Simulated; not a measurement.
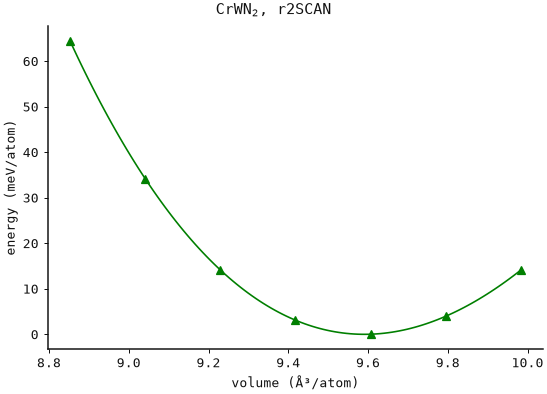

Plotted: energy against volume for CrWN₂, space group R3m (No. 160).

Starting cell:
```
W Cr N
1.0
     1.42846    0.82472    5.32955
    -1.42846    0.82472    5.32955
     0.00000   -1.64944    5.32955
W Cr N
1 1 2
Cartesian
  0.0000 0.0000 0.0258
  0.0000 0.0000 2.6846
  0.0000 0.0000 12.0336
  0.0000 0.0000 9.3222
```

Computed with an electronic-structure code: all-electron LAPW DFT, collinear spins; energies at scaled volumes of the given cell, shape and fractions fixed, counted from the fit's minimum, third-order Birch-Murnaghan fit. Level: r2SCAN, collinear spin.

k mesh 11×11×11; occupations Fermi–Dirac; smearing width 0.05 eV; potentials all electron LAPW, scalar relativistic; program settings basis error eV/atom 0.002.

From this curve and the settings, what does the calculation give for the pressure and cell moment at the same points?

The pressure falls from 30.46 GPa at volume 8.8528 Å³/atom to −10.99 GPa at 9.9830 Å³/atom, and changes sign near 9.59 Å³/atom. The cell moment rises from 2.54 μB at volume 8.8528 Å³/atom to 3.10 μB at 9.9830 Å³/atom.

```tsv
volume (Å³/atom)	pressure (GPa)	cell moment (μB)
8.8528	30.46	2.54
9.0412	21.24	2.60
9.2296	13.08	2.68
9.4179	5.90	2.77
9.6063	-0.46	2.87
9.7946	-6.09	2.98
9.9830	-10.99	3.10
```

Keep in mind: shape and atomic fractions are frozen while scaling, which makes layered, chain and framework solids too stiff.

A run of the r2SCAN equation of state behind this (4 atoms in its input) took 6.7 min on 4 threads of AMD EPYC 9R45 (Zen 5). The host was shared with other jobs. The program was a development build.
